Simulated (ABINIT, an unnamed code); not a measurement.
## BP (F-43m): elastic constants by linear response

How stiff is BP (F-43m), and how do its ions respond?

Calculated with ABINIT 10.8.3; DFT LDA, scalar-relativistic, plane waves, PseudoDojo norm-conserving pseudopotentials.

**Measured values to reproduce.**

“Thermal expansion coefficients of high thermal conducting BAs and BP materials” (2019, arxiv:1906.04101) reports for BP, zinc blende, by single-crystal XRD (Mo K-alpha) (metal-flux-grown single crystal, 100 K): lattice constant a (cubic a at 100 K) 4.5383 ± 0.0008 Å.

“Boron phosphide under pressure: in situ study by Raman scattering and X-ray diffraction” (2015, arxiv:1505.05714) reports for BP, zinc blende, by Raman scattering, 514.5 nm, backscattering (synthetic BP; powder or crystal not specified, 300 K): Raman mode (TO at Gamma (T2), ambient spectrum) 794 cm⁻¹ [very weak band; the pressure fit in the same paper quotes about 797 cm-1].

This is a report of a sequence of runs, with most program output left out.

## (1) The starting structure

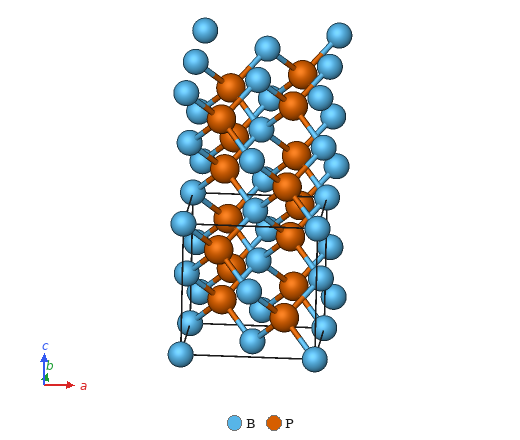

The starting structure, seen slightly off an axis (boron blue, phosphorus orange). 1×2×2 cells are drawn. This picture shows the conventional cell, with its axes. Bonds to atoms that aren't drawn are left out. Some periodic images of atoms are drawn too.

Coordinates:

```cif
data_structure
_symmetry_space_group_name_H-M 'P 1'
_symmetry_Int_Tables_number 1
_cell_length_a 3.2089
_cell_length_b 3.2089
_cell_length_c 3.2089
_cell_angle_alpha 60.000
_cell_angle_beta 60.000
_cell_angle_gamma 60.000
_cell_volume 23.36
loop_
_atom_site_label
_atom_site_type_symbol
_atom_site_fract_x
_atom_site_fract_y
_atom_site_fract_z
_atom_site_occupancy
B1 B 0.00000 0.00000 0.00000 1
P2 P 0.25000 0.25000 0.25000 1
```

## (2) A probe with smearing

A first run with smearing and empty bands tells whether the crystal has a gap, which decides between fixed occupations and smearing later on.

probe.abi reads:

```
# ground state
tolvrs 1.0d-08
prtden 1
prtwf 1

# basis, mesh and filling
ecut 47.0
ecutsm 3.0
ngkpt 6 6 6
nshiftk 1
shiftk 0.0 0.0 0.0
istwfk *1
occopt 7
tsmear 0.005
nband 9
nstep 100
diemac 9.0
prtebands 0
prtgsr 0
useylm 1

# cell and atoms
acell 6.063848758 6.063848758 6.063848758
rprim 
    -0.7071067812 0.0 0.7071067812
    0.0 0.7071067812 0.7071067812
    -0.7071067812 0.7071067812 0.0
ntypat 2
znucl 5 15
natom 2
typat 1 2
xred 
    0.0 0.0 0.0
    0.25 0.25 0.25
pp_dirpath "./pseudo"
pseudos "B.upf, P.upf"
```

Started as:

```sh
OMP_NUM_THREADS=1 mpirun -n 4 abinit probe.abi > probe.log
```

Read from the output:

| Property | Result |
| --- | --- |
| volume per atom | 11.68 Å³ |
| pressure | -5.421 GPa |
| gap on the k-mesh | 1.315 eV |

A gap of 1.3 eV opens on this mesh, so the crystal is taken as an insulator.

## (3) Relaxing the cell and atoms

The harmonic expansion needs vanishing forces, and a free crystal bears no stress, so cell and atoms are brought to rest. Stress is more sensitive to the basis than forces are: the last 3 Ha under the cutoff are smoothed with ecutsm.

relax.abi reads:

```
# relaxation
ionmov 2
optcell 2
dilatmx 1.08
ntime 40
tolmxf 1.0d-05
tolvrs 1.0d-14
prtwf 0
prtden 0
chksymtnons 0

# basis, mesh and filling
ecut 47.0
ecutsm 3.0
ngkpt 10 10 10
nshiftk 1
shiftk 0.0 0.0 0.0
istwfk *1
occopt 1
nband 4
nstep 100
diemac 9.0
prtebands 0
prtgsr 0
useylm 1

# cell and atoms
acell 6.063848758 6.063848758 6.063848758
rprim 
    -0.7071067812 0.0 0.7071067812
    0.0 0.7071067812 0.7071067812
    -0.7071067812 0.7071067812 0.0
ntypat 2
znucl 5 15
natom 2
typat 1 2
xred 
    0.0 0.0 0.0
    0.25 0.25 0.25
pp_dirpath "./pseudo"
pseudos "B.upf, P.upf"
```

Started as:

```sh
OMP_NUM_THREADS=1 mpirun -n 4 abinit relax.abi > relax.log
```

The steps of the relaxation:

```tsv
step	energy less that of the first step (eV)	largest force (eV/Å)	volume (Å³)
1	0.0000	0.0000	23.36
2	-0.0103	0.0000	22.97
3	-0.0138	0.0000	22.57
4	-0.0138	0.0000	22.59
```

```tsv
conventional cell, symmetrised	before	after	change
a (Å)	4.538	4.487	-1.1 %
b (Å)	4.538	4.487	-1.1 %
c (Å)	4.538	4.487	-1.1 %
volume (Å³/atom)	11.68	11.29	-3.3 %
```

The relaxed structure:

```
B P
1.0
    -2.24361    0.00000    2.24361
     0.00000    2.24361    2.24361
    -2.24361    2.24361    0.00000
B P
1 1
Direct
  0.00000 0.00000 0.00000
  0.25000 0.25000 0.25000
```

This step gave:

```
volume per atom : 11.29 Å³
pressure        : -0.001875 GPa
```

The volume changes by -3.3 % in this run and stands -3.3 % from the first cell.

## (4) Ground state

First-order wavefunctions inherit every error of the ground state, hence the very tight tolvrs. The mesh is shifted off Γ, since shifted meshes converge sums over the zone faster. ecutsm smooths the kinetic energy at the cutoff, which the strain response needs since the basis changes with the cell.

gs.abi reads:

```
# ground state
tolvrs 1.0d-16
prtden 1
prtwf 1

# basis, mesh and filling
ecut 47.0
ecutsm 3.0
ngkpt 8 8 8
nshiftk 4
shiftk 
    0.5 0.5 0.5
    0.5 0.0 0.0
    0.0 0.5 0.0
    0.0 0.0 0.5
istwfk *1
occopt 1
nband 4
nstep 100
diemac 9.0
prtebands 0
prtgsr 0
useylm 1

# cell and atoms
acell 5.995981631 5.995981631 5.995981631
rprim 
    -0.7071067812 0.0 0.7071067812
    0.0 0.7071067812 0.7071067812
    -0.7071067812 0.7071067812 0.0
ntypat 2
znucl 5 15
natom 2
typat 1 2
xred 
    0.0 0.0 0.0
    0.25 0.25 0.25
pp_dirpath "./pseudo"
pseudos "B.upf, P.upf"
```

Started as:

```sh
OMP_NUM_THREADS=1 mpirun -n 4 abinit gs.abi > gs.log
```

This step gave:

* pressure: -0.005177 GPa

The cell stands at -0.0052 GPa, close enough for phonons.

## (5) The gap at rest

Empty bands on the ground state's density check that the gap assumed so far is there in this cell.

gap.abi reads:

```
# empty bands on the ground state's density
iscf -2
getden_filepath "gso_DEN"
tolwfr 1.0d-12
nbdbuf 2
prtwf 0

# basis, mesh and filling
ecut 47.0
ecutsm 3.0
ngkpt 12 12 12
nshiftk 1
shiftk 0.0 0.0 0.0
istwfk *1
occopt 1
nband 8
nstep 100
diemac 9.0
prtebands 0
prtgsr 0
useylm 1

# cell and atoms
acell 5.995981631 5.995981631 5.995981631
rprim 
    -0.7071067812 0.0 0.7071067812
    0.0 0.7071067812 0.7071067812
    -0.7071067812 0.7071067812 0.0
ntypat 2
znucl 5 15
natom 2
typat 1 2
xred 
    0.0 0.0 0.0
    0.25 0.25 0.25
pp_dirpath "./pseudo"
pseudos "B.upf, P.upf"
```

Started as:

```sh
OMP_NUM_THREADS=1 mpirun -n 4 abinit gap.abi > gap.log
```

Numbers from this step:

| Quantity | Value |
| --- | --- |
| gap on the k-mesh | 1.158 eV |

In this cell the gap on the mesh is 1.2 eV, indirect (smallest direct 3.4 eV), so fixed occupations hold.

## (6) Linear response at Γ

The derivative of the wavefunctions by k comes first, since the response to a field is built on it; then the field and the displacements that symmetry doesn't supply are solved at q = 0. Strain perturbations add the elastic and piezoelectric tensors.

It reads the wavefunctions written in step 4.

dfpt_gamma.abi reads:

```
ndtset 2

# common to the responses
getwfk_filepath "gso_WFK"
kptopt 2
nqpt 1
qpt 0.0 0.0 0.0
asr 0
chneut 0

# d/dk
rfelfd1 2
rfdir1 1 1 1
iscf1 -3
tolwfr1 1.0d-20

# displacements, field, strain
rfphon2 1
rfatpol2 1 2
rfdir2 1 1 1
rfelfd2 3
getddk2 1
rfstrs2 3
tolvrs2 1.0d-10
prtwf2 0

# basis, mesh and filling
ecut 47.0
ecutsm 3.0
ngkpt 8 8 8
nshiftk 4
shiftk 
    0.5 0.5 0.5
    0.5 0.0 0.0
    0.0 0.5 0.0
    0.0 0.0 0.5
istwfk *1
occopt 1
nband 4
nstep 100
diemac 9.0
prtebands 0
prtgsr 0
useylm 1

# cell and atoms
acell 5.995981631 5.995981631 5.995981631
rprim 
    -0.7071067812 0.0 0.7071067812
    0.0 0.7071067812 0.7071067812
    -0.7071067812 0.7071067812 0.0
ntypat 2
znucl 5 15
natom 2
typat 1 2
xred 
    0.0 0.0 0.0
    0.25 0.25 0.25
pp_dirpath "./pseudo"
pseudos "B.upf, P.upf"
```

Started as:

```sh
OMP_NUM_THREADS=1 mpirun -n 4 abinit dfpt_gamma.abi > dfpt_gamma.log
```

This step gave:

```yaml
miss_of_the_charge_sum_rule: 1.31e-4 e
largest_acoustic_frequency_at_the_zone_centre_before_the_sum_rule: 0.21 cm⁻¹
highest_optical_zone_centre_mode_no_lo_to_term: 821.0 cm⁻¹
lowest_optical_zone_centre_mode: 821.0 cm⁻¹
mean_high_frequency_dielectric_constant: 9.135
largest_born_charge_in_size_third_of_the_trace: 0.6433 e
```

Born charge (rows field, columns displacement), before the sum rule (e), principal values of the symmetric part by kind of site:

```tsv
atom	atoms with these values	low	middle	high	mean
B1	1	-0.6432	-0.6432	-0.6432	-0.6432
P2	1	0.6433	0.6433	0.6433	0.6433
```

In full for B1:

```
-0.6432  0.0000  0.0000
 0.0000 -0.6432  0.0000
 0.0000  0.0000 -0.6432
```

High-frequency dielectric tensor:

```
9.14 0.00 0.00
0.00 9.14 0.00
0.00 0.00 9.14
```

The acoustic modes at Γ come out as far as 0.2 cm⁻¹ from zero, where they should vanish, a small numerical error; the Born charges miss their sum rule by 1.3e-4 e, which is good.

## (7) Modes with the sum rule

anaddb reads the merged derivatives, imposes the acoustic sum rule and charge neutrality, and adds the LO-TO term along chosen directions. Relaxed-ion constants follow from the clamped ones, the internal strain and the force constants.

anaddb.abi reads:

```
ddb_filepath "gamma_DDB"
output_file "anaddb.abo"
outdata_prefix "anaddb"
asr 1
chneut 1
enunit 2
eivec 1
nph1l 1
qph1l 0.0 0.0 0.0 1.0
dieflag 3
nph2l 3
qph2l 
    1.0 0.0 0.0 0.0
    0.0 0.0 1.0 0.0
    1.0 1.0 1.0 0.0
elaflag 3
instrflag 1
piezoflag 3
```

mrgddb.in reads:

```
gamma_DDB
merged
2
dfpt_gammao_DS2_DDB
gso_DDB
```

Started as:

```sh
mrgddb < mrgddb.in > mrgddb.log
OMP_NUM_THREADS=1 anaddb anaddb.abi > anaddb.log
```

Numbers from this step:

```yaml
mean_static_dielectric_constant: 9.302
highest_mode_moved_by_the_lo_to_term: 828.5 cm⁻¹
```

No LO-TO term; unit eigenvectors of the mass-weighted matrix, from anaddb's displacements. The modes at Γ (shares of kinetic energy by element, %):

```tsv
mode	frequency (cm⁻¹)	symmetry	B %	P %
1	0.0	acoustic	26	74
2	0.0	acoustic	26	74
3	0.0	acoustic	26	74
4	821.0	T2	74	26
5	821.0	T2	74	26
6	821.0	T2	74	26
```

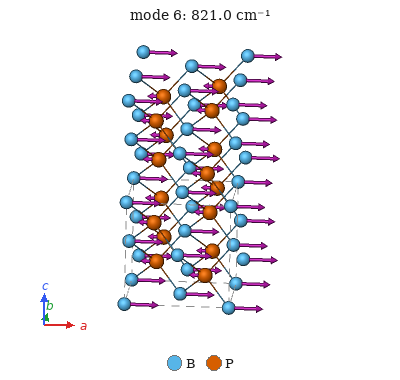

Displacement patterns of mode 6 at Γ; arrows are exaggerated. Bonds to atoms that aren't drawn are left out. 1×2×2 conventional cells are drawn. Some periodic images of atoms are drawn too.

Trace of the oscillator strength, degenerate modes summed. Infrared lines, with heights relative to the strongest:

```tsv
position (cm⁻¹)	lines merged	IR intensity, relative
821	3	100
```

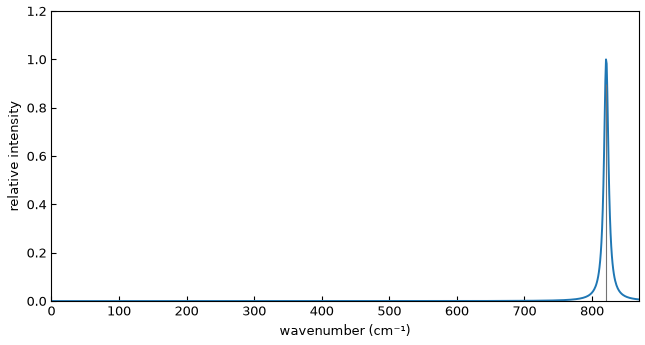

The infrared spectrum, broadened with Lorentzians of width 8 cm⁻¹; bars mark the lines.

Static dielectric tensor (ions relaxed, fixed cell):

```
9.30 0.00 0.00
0.00 9.30 0.00
0.00 0.00 9.30
```

C, clamped ions (GPa):

```
358.5  82.8  82.8   0.0   0.0   0.0
 82.8 358.5  82.8   0.0   0.0   0.0
 82.8  82.8 358.5   0.0   0.0   0.0
  0.0   0.0   0.0 219.2   0.0   0.0
  0.0   0.0   0.0   0.0 219.2   0.0
  0.0   0.0   0.0   0.0   0.0 219.2
```

C, relaxed ions (GPa):

```
358.5  82.8  82.8   0.0   0.0   0.0
 82.8 358.5  82.8   0.0   0.0   0.0
 82.8  82.8 358.5   0.0   0.0   0.0
  0.0   0.0   0.0 195.5   0.0   0.0
  0.0   0.0   0.0   0.0 195.5   0.0
  0.0   0.0   0.0   0.0   0.0 195.5
```

Piezoelectric e, clamped ions (C/m²). Tensor:

```tsv
field along	xx	yy	zz	yz	xz	xy
x	0	0	0	-0.0764	0	0
y	0	0	0	0	-0.0764	0
z	0	0	0	0	0	-0.0764
```

Piezoelectric e, relaxed ions (C/m²). Tensor:

```tsv
field along	xx	yy	zz	yz	xz	xy
x	0	0	0	0.1106	0	0
y	0	0	0	0	0.1106	0
z	0	0	0	0	0	0.1106
```

The rule moves no optical mode by more than 0.1 cm⁻¹.

## (8) Sum rules set otherwise (asr 0)

Without the rule the raw error of the acoustic modes shows.

anaddb.abi: that of step 7 with these lines changed.

```diff
@@ -3,4 +3,4 @@
 outdata_prefix "anaddb"
-asr 1
-chneut 1
+asr 0
+chneut 0
 enunit 2
```

mrgddb.in is that of step 7.

Zone-centre frequencies as printed; negative means imaginary. Modes:

```tsv
mode	frequency (cm⁻¹)
1	0.21
2	0.21
3	0.21
4	821
5	821
6	821
```

## (9) Finite strains in the unnamed code

Finite strains of the cell give the same constants by another road.

This step: DFT LDA, scalar-relativistic, plane waves, PseudoDojo norm-conserving pseudopotentials (unnamed code).

input.yaml reads:

```yaml
crystal:
  lattice:
    - [-2.243605153, 0.0, 2.243605153]
    - [0.0, 2.243605153, 2.243605153]
    - [-2.243605153, 2.243605153, 0.0]
  atoms:
    - { symbol: B, position: [0.0, 0.0, 0.0] }
    - { symbol: P, position: [0.25, 0.25, 0.25] }
kpoints:
  mp_grid: { grid: [12, 12, 12] }
hamiltonian:
  xc: lda
  pseudopotentials: { kind: nc, accuracy: standard }
scf:
  occupations: { method: fixed }
output:
  forces: true
  stress: true
  eigenvalues: true
basis:
  ecutwfc: 1278.935
elastic:
  mode: relaxed_ion
```

Started as:

```sh
dft run input.yaml --threads 4 --pin off --max-ram 8192MiB --backend cpu --events-out ev --progress --plain --runs-dir out
```

Elapsed: 70 s, on 4 threads; peak memory 0.61 GiB; 4.4 min of CPU time.

This step gave:

| Quantity | Value |
| --- | --- |
| pressure | -0.005138 GPa |
| gap on the k-mesh | 1.157 eV |

The Voigt bulk modulus by finite strains is 174.7 GPa.

## (10) Side by side

The two runs side by side. Further quantities:

```tsv
quantity	ABINIT	unnamed code
C11 (GPa)	358.5	358.5
C12 (GPa)	82.84	82.85
C13 (GPa)	82.84	82.85
C22 (GPa)	358.5	358.5
C23 (GPa)	82.84	82.85
C33 (GPa)	358.5	358.5
C44 (GPa)	195.5	195.5
C55 (GPa)	195.5	195.5
C66 (GPa)	195.5	195.5
```

## (11) Outcome

```
space group after relaxation                                           : F-43m
volume per atom                                                        : 11.3 Å³
highest optical zone-centre mode (no LO-TO term)                       : 821.0 cm⁻¹
highest mode moved by the LO-TO term                                   : 828.5 cm⁻¹
mean high-frequency dielectric constant                                : 9.14
largest Born charge in size (third of the trace)                       : 0.643 e
mean static dielectric constant                                        : 9.30
C11, C33, C44, C12 (relaxed ions)                                      : 358.5, 358.5, 195.5, 82.84 GPa
imaginary optical modes at the zone centre (no q mesh in this session) : none
```

**Reading.** BP (F-43m) has a bulk modulus of 174.7 GPa (Voigt mean, relaxed ions). Its largest piezoelectric constant is 0.11 C/m² in size. At the LDA level the optical modes of BP (F-43m) at the zone centre (no LO-TO term) lie at 821 cm⁻¹. Along the directions run, the highest mode that the macroscopic field moves lies at 829 cm⁻¹. Lattice motion raises the mean dielectric constant from 9.135 to 9.302. Letting the ions relax under strain lowers the stiffness by up to 24 GPa. Strain response and finite strains agree within 0.0 % of the largest constant. The Lyddane-Sachs-Teller relation holds: (ωLO/ωTO)² is 1.02 and ε₀/ε∞ is 1.02. These are harmonic frequencies at zero temperature: anharmonic shifts and linewidths and thermal expansion are left out.

Computed beside measured:

| quantity | measured | LDA PseudoDojo norm-conserving, ABINIT |
| --- | --- | --- |
| lattice constant a (Å) | 4.5383 | 4.487 (-1.1 %) |
| Raman mode, TO at Gamma (T2), ambient … (cm⁻¹) | 794 | 821 (+3.4 %) |

Measured values from arxiv:1906.04101 (2019) and arxiv:1505.05714 (2015).

**Verdict.** The lattice constant a is off by -1.1 %: fair agreement. The Raman mode is off by +3.4 %: fair agreement. The grades are ours: good and fair within 0.7 and 1.5 % for the lattice constant a and 3 and 7 % for the Raman mode. For lattice constants and Raman mode the calculation has a static lattice, without zero-point motion or thermal expansion (measured at up to 300 K).

[Host names and launcher messages were left out of these logs when they were recorded.]

[Logs are printed without paths, hosts, clocks, repeated set-up lines and the standing remarks that a program may print on its own settings, such as how far it seeks lower states.]

[Hosts, paths, dates, database ids (printed as entryN), source tags and the programs' standing remarks are cut or masked in the printed files.]
